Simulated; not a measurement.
# Sr_i in SrAl₂S₄ by LDA and PBEsol

A Sr interstitial, placed in a void with 6 neighbours (Sr_i) in SrAl₂S₄ (Cccm), in a supercell of 56 atoms, run with LDA and with PBEsol, both on PBEsol geometries, the first with 1 × 1 × 1 k-points, the second with 2 × 2 × 2 k-points. Chemical potentials are those of the pure elements in each functional. For Sr this is the Sr-rich limit, where the defect costs the least; other conditions shift all charge states alike. Each panel has its own valence edge at zero. The table lists the levels that lie inside the gap in both.

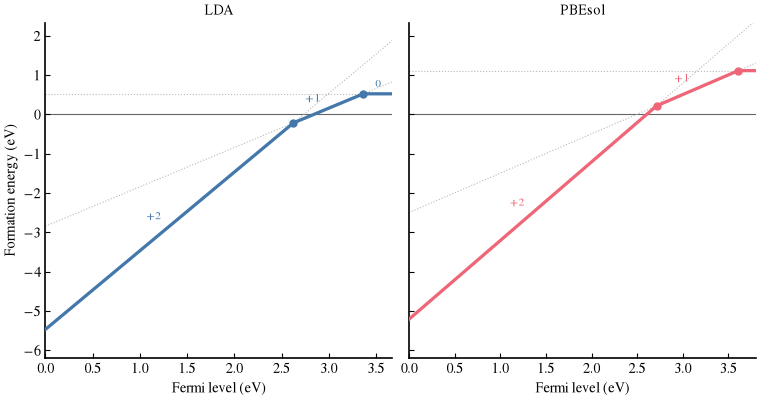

| level above the valence edge (eV) | LDA | PBEsol |
| --- | --- | --- |
| ε(+2/+1) | 2.63 | 2.71 |
| ε(+1/0) | 3.37 | 3.61 |
| gap | 3.67 | 3.80 |

The gap opens from 3.67 eV in LDA to 3.80 eV in PBEsol. Through the gap the lowest state goes +2 → +1 → 0 in both. Of the levels inside both gaps, counted from each one's valence edge, ε(+1/0) moves the most, up by 0.24 eV. Under these conditions the neutral defect costs 0.52 eV in LDA and 1.11 eV in PBEsol. The k-points differ too, so differences of a tenth of an eV needn't come from the functional. Charge states from +2 to −1 were run. Charges whose carriers would sit in a band of the host aren't drawn. Only this site was run; in some charge states another one may be lower. Levels within about 0.2 eV of a band edge can't be told from shallow ones in a cell of 56 atoms. Where a line runs below zero the crystal would take up the defect until the Fermi level has moved. Dotted lines continue the other charge states. The host's structure is taken as given; whether SrAl₂S₄ has it at room conditions isn't tested.

Unless a measurement is named, the values are calculated.

Wall times in the study that this comes from, which may hold more runs than are used here, all on 4 threads of Arm Neoverse V1, shared host:

| run | level | formula | atoms | charge | k-mesh | cutoff | runs | wall time |
| --- | --- | --- | --- | --- | --- | --- | --- | --- |
| relaxation of atoms | PBEsol, spin-polarised | Sr9Al16S32 | 57 | -1 to +1 | 1×1×1 | 420 eV | 3 | 2.9 to 3.8 min each |
| relaxation of atoms | PBEsol | Sr9Al16S32 | 57 | 0 to +2 | 1×1×1 | 420 eV | 2 | 83 to 88 s each |
| relaxation of atoms | PBEsol | SrAl2S4 | 28 | 0 | 1×1×2 | 420 eV | 1 | 8.1 s |
| SCF and bands | PBEsol | SrAl2S4 | 14 | 0 | 6×6×3 | 420 eV | 2 | 1.9 min each |
| SCF and fields at the nuclei, from a saved state | PBEsol, spin-polarised | Sr9Al16S32 | 57 | -1 to +1 | 2×2×2 | 420 eV | 3 | 2.9 to 4.2 min each |
| SCF, from a saved state | PBEsol | Sr9Al16S32 | 57 | 0 to +2 | 2×2×2 | 420 eV | 5 | 73 to 95 s each |
| SCF | PBEsol | SrAl2S4 | 28 | 0 | 2×2×4 | 420 eV | 1 | 21 s |
| place-levels (post-processing) | PBEsol | Sr9Al16S32 | 57 | 0 | – | – | 1 | 0.5 s |
| SCF and fields at the nuclei | LDA, spin-polarised | Sr9Al16S32 | 57 | -1 to +1 | 1×1×1 | 420 eV | 3 | 54 to 63 s each |
| SCF | LDA | Sr9Al16S32 | 57 | 0 to +2 | 1×1×1 | 420 eV | 2 | 21 to 24 s each |
| SCF | LDA | SrAl2S4 | 28 | 0 | 1×1×2 | 420 eV | 1 | 6.4 s |
| SCF and bands | LDA | SrAl2S4 | 14 | 0 | 6×6×3 | 420 eV | 1 | 1.8 min |
| place-levels (post-processing) | LDA | Sr9Al16S32 | 57 | 0 | – | – | 1 | 0.32 s |

Each time is that of one step. Some steps read the files of earlier runs, which need not all be listed here.
